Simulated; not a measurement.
# Bands by layer and vacuum level of bilayer SnO, part 4 of 4

How far below the vacuum do the levels of bilayer SnO lie, and where along the normal do they sit?

DFT, PBEsol, plane-wave PAW, default files, scalar-relativistic (the session's first sound run).

So far, gap on the k-mesh (eV): step 2 (relaxation, PBEsol) 1.96; step 3 (layer-resolved bands, DOS and potential, PBEsol) 1.81; step 4 (with spin–orbit coupling, PBEsol spin-orbit) 1.73.

## Step 6: Spin texture

This step: DFT, PBEsol, plane-wave PAW, default files, with spin-orbit coupling.

System of this step: SnO. The cell holds 8 atoms: 4 Sn and 4 O. Cell: a = 4.222 Å, b = 3.355 Å, c = 23.306 Å, α = 90.0°, β = 90.0°, γ = 90.0°. It derives from SnO. How the cell was made: sheets cut from a layered crystal; 2 sheets. Regions: L1, 1 atom (1 Sn); L2, 1 atom (1 O); L3, 1 atom (1 O); rest, 5 atoms (3 Sn and 2 O). Vacuum lies along c.

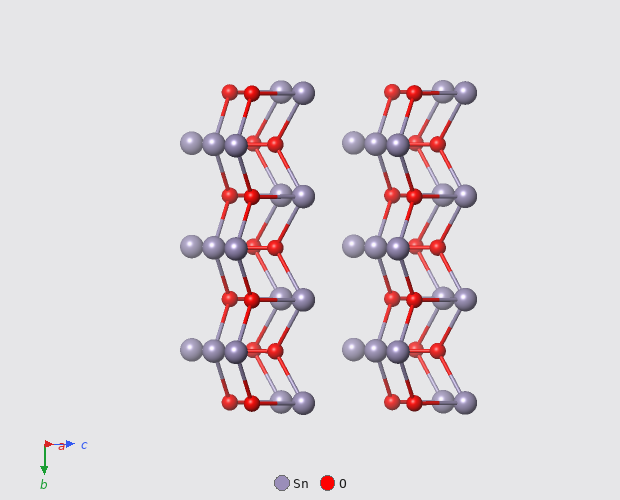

The cell of this step (tin purple, oxygen red). 2×3×1 cells are drawn. Some periodic images of atoms are drawn too.

With spinors each state has a spin direction, which spin-resolved photoemission measures; a small grid round the zone centre shows its winding.

Input file input.yaml:

```yaml
crystal:
  lattice:
    - [4.22197, 0.0, 0.0]
    - [0.0, 3.355005, 0.0]
    - [0.0, 0.0, 23.3058555691]
  atoms:
    - { symbol: Sn, position: [0.5071901526, 0.0, 0.6699205082] }
    - { symbol: O, position: [0.2421322329, 0.5, 0.6391624937] }
    - { symbol: O, position: [0.7443572848, 0.0, 0.5904412731] }
    - { symbol: Sn, position: [0.0063223297, 0.5, 0.5591075393] }
    - { symbol: Sn, position: [0.5063223297, 0.0, 0.4408924607] }
    - { symbol: O, position: [0.2443572848, 0.5, 0.4095587269] }
    - { symbol: O, position: [0.7421322329, 0.0, 0.3608375063] }
    - { symbol: Sn, position: [0.0071901526, 0.5, 0.3300794918] }
kpoints:
  mp_grid: { grid: [6, 8, 1] }
  band_path:
    path:
      - [-0.268779, -0.2135863, 0.0]
      - [-0.2015842, -0.2135863, 0.0]
      - [-0.1343895, -0.2135863, 0.0]
      - [-0.0671947, -0.2135863, 0.0]
      - [0.0, -0.2135863, 0.0]
      - [0.0671947, -0.2135863, 0.0]
      # [... 73 more points ...]
      - [0.2015842, 0.2135863, 0.0]
      - [0.268779, 0.2135863, 0.0]
    npoints: 1
scf:
  occupations: { method: fermi_dirac, width: 0.02 }
  n_extra_bands: 20
hamiltonian:
  xc: pbesol
  pseudopotentials: { kind: paw_fr }
output:
  forces: true
  write_potential: true
  volumetric_format: []
  fatbands: true
magnetization:
  noncollinear: true
  spin_orbit: true
```

Run with:

```bash
dft run input.yaml --threads 4 --pin off --max-ram 8192MiB --backend cpu --events-out ev --progress --plain --runs-dir out
```

Numbers of over 12 decimals in the logs are rounded to 6 here.

Output:

```text
[...]
Crystal: 8 atoms, lattice volume = 330.121 Å³
Basis set: ecut = 420 eV, 6393 PW (Γ), exchange–correlation on 60×48×320 points (8 copies of the dense FFT grid, shifted against one another)
Bands: 100, of which v1, the nominal top of the filled ones, is band 80 counted from 1 (79 counted from 0)
Symmetry: 4 space group operations + 4 with time reversal
[...]
k-points: 20 of 48 (time reversal used)
Projection manifold: j_resolved (fully-relativistic pseudo-atomic orbitals)
[...]
SCF iter   1: F=—  HF=-26057.310399 eV  |F-HF|=—  |Δ(HF+E_count)|=         —  Δρ=8.33e-2  dr2=2.77e1  dr2_m=0.00e0 (ungated)  ethr=3.10e-3  |M|=0.00e0 ∫|m|=0.00e0 μB  |m|>n=0.0e0 m-floor=0.0e0 τ_xc=0.0e0  β_m=0.30  ⟨swp⟩=7.0  Hψ=10244  notcnv=0  defer=83
[...]
SCF iter  10: F=-26050.203602 eV  HF=-26050.203602 eV  |F-HF|=3.52e-9  |Δ(HF+E_count)|=   1.39e-7  Δρ=2.33e-6  dr2=1.16e-8  dr2_m=0.00e0 (ungated)  ethr=1.25e-10  |M|=0.00e0 ∫|m|=0.00e0 μB  |m|>n=0.0e0 m-floor=0.0e0 τ_xc=0.0e0  ⟨swp⟩=22.9  Hψ=18381  notcnv=0
SCF 1 converged in 10 iterations: F = -26050.203602 eV  dr2 = 1.16e-8
[...]
SCF converged after 10 iterations
Magnetization: |M| = 0.0000 μB,  M = (+0.0000, +0.0000, +0.0000) μB
Absolute magnetization: 0.0000 μB (∫|m|)
  site 0: m = (+0.0000, +0.0000, +0.0000) μB, |m| = 0.0000 μB  (R = 0.87 Å)
  site 1: m = (+0.0000, +0.0000, +0.0000) μB, |m| = 0.0000 μB  (R = 0.87 Å)
  site 2: m = (+0.0000, +0.0000, +0.0000) μB, |m| = 0.0000 μB  (R = 0.87 Å)
  site 3: m = (+0.0000, +0.0000, +0.0000) μB, |m| = 0.0000 μB  (R = 0.87 Å)
  site 4: m = (+0.0000, +0.0000, +0.0000) μB, |m| = 0.0000 μB  (R = 0.87 Å)
  site 5: m = (+0.0000, +0.0000, +0.0000) μB, |m| = 0.0000 μB  (R = 0.87 Å)
  site 6: m = (+0.0000, +0.0000, +0.0000) μB, |m| = 0.0000 μB  (R = 0.87 Å)
  site 7: m = (+0.0000, +0.0000, +0.0000) μB, |m| = 0.0000 μB  (R = 0.87 Å)
Free energy (F): -26050.203602 eV
[...]
Internal energy: -26050.203602 eV  (E = F + TS)
E sigma→0 (E₀):  -26050.203602 eV
Fermi energy:    1.761346 eV
[...]
--- Forces (eV/Å), atoms counted from 1 ---
  atom   1  Sn    -0.00375798    -0.00000000     0.06341172
  atom   2  O      0.00454212     0.00000000     0.01642951
  atom   3  O      0.00892357    -0.00000000     0.01425697
  atom   4  Sn    -0.00971229     0.00000000     0.03325711
  atom   5  Sn    -0.00971229     0.00000000    -0.03325711
  atom   6  O      0.00892357    -0.00000000    -0.01425697
  atom   7  O      0.00454212     0.00000000    -0.01642951
  atom   8  Sn    -0.00375798    -0.00000000    -0.06341172
  max |Σ_I F_I| component: 9.16e-6 eV/Å
--- Band table (eV; the first three rows and the last of 20) ---
  k-point 0: bands = [... 76 lower, -0.0865, -0.0865, 0.8398, 0.8398, 3.3183, 3.3183, 4.1276, 4.1276, ... 16 higher]
  k-point 1: bands = [... 76 lower, -0.0552, -0.0529, 0.8721, 0.8754, 3.6954, 3.7032, 4.3954, 4.3968, ... 16 higher]
  k-point 2: bands = [... 76 lower, 0.0253, 0.0303, 0.8784, 0.8824, 3.4968, 3.6100, 4.4515, 4.4791, ... 16 higher]
  k-point 19: bands = [... 76 lower, 0.5205, 0.5205, 0.5506, 0.5506, 2.8397, 2.8397, 2.9355, 2.9355, ... 16 higher]
```

The job ended after 6.8 min (4 threads of Arm Neoverse V2, shared host; peak memory 3.5 GiB).

This step gave:

```
free energy                                                         : -26050.2036 eV
Fermi energy                                                        : 1.761 eV
symmetry operations                                                 : 4
gap on the k-mesh                                                   : 1.734 eV
ionisation potential, upper face                                    : 5.019 eV
upper vacuum level less the lowest empty level (Kohn–Sham affinity) : 3.285 eV
ionisation potential, lower face                                    : 5.019 eV
```

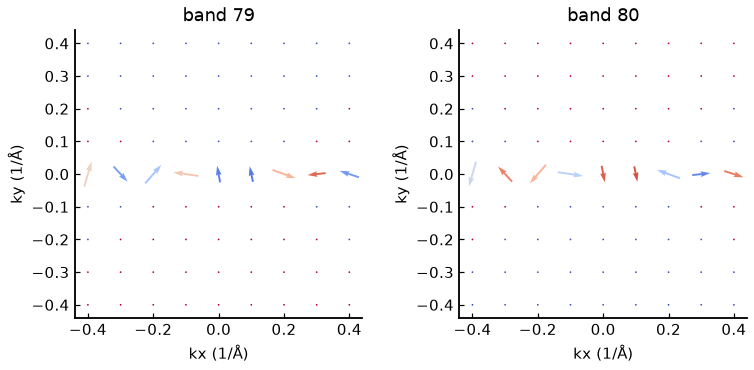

Spin of the bands with the largest spin expectation: arrows in the plane, colour for the normal part (red up, blue down).

Over the map, band 79 has a mean tangential spin of -0.01, a mean radial spin of -0.01 and a mean |σz| of 0.94, mostly out of the plane. Bands are counted by energy, so a crossing mixes characters, and in degenerate pairs only the sum is defined.

## Step 7: Results

| Property | Result |
| --- | --- |
| ionisation potential | 5.00 eV |
| electron affinity (Kohn–Sham) | 3.22 eV |
| Sn core shifts among the listed atoms, from the last listed one | +0.00 to +0.05 eV |

The valence top of bilayer SnO lies 5.00 eV below the vacuum and the lowest empty level 3.22 eV without spin–orbit coupling (5.00 and 3.31 eV with it). The gap on the path is indirect, between two points on the line from Γ to Y; with spin–orbit coupling it is indirect, between two points on the line from Γ to Y, 1.69 eV. Core shifts: Sn +0.00 to +0.05 eV. At 21.2 eV the valence spectrum has its highest listed peaks within 10.8 eV at 1.0 eV (O 2p), 1.6 eV (O 2p), 2.7 eV (O 2p), 4.2 eV (O 2p) and 7.4 eV (O 2p). At 1486.7 eV the valence spectrum has its highest listed peaks within 13 eV at 0.9 eV (Sn 5s), 2.7 eV (mixed, O 2p leading), 4.3 eV (mixed, Sn 5p leading) and 7.4 eV (Sn 5s), and the deeper Sn 4d line at 20.5 eV is higher still (without the spin–orbit splitting that a measurement shows). The shell named is the one with most of the intensity, cross sections included, not always the one with most states there. In the main run, from 1486.7 eV towards hard X-rays the Sn 5s share grows by 10 points, as its cross section falls more slowly with photon energy than those of the shells it gains on. With spin-orbit coupling on, the ionisation potential stays within 0.02 eV. The structure comes from a computed Materials Project entry, not from a measurement. The in-plane lattice is the parent's, not this functional's own, and band edges are sensitive to such strain. Where the k-mesh misses a band edge that the path finds, ionisation potential and affinity are moved to the path's edges (steps: bands and soc). Semilocal functionals put filled localised shells such as Sn 4d too near the top of the filled states. The affinity uses the Kohn–Sham gap, which is too small, so the true affinity is lower and the true ionisation potential usually higher.

[Logs are printed without paths, hosts, clocks, repeated set-up lines and the standing remarks that a program may print on its own settings, such as how far it seeks lower states.]

[Hosts, paths, dates, database ids (printed as entryN), source tags and the programs' standing remarks are cut or masked in the printed files.]

[Maps of the electrostatic potential energy from the program leave out the sawtooth potential of an applied field or a dipole correction, so their vacuum need not be flat; work functions include it.]
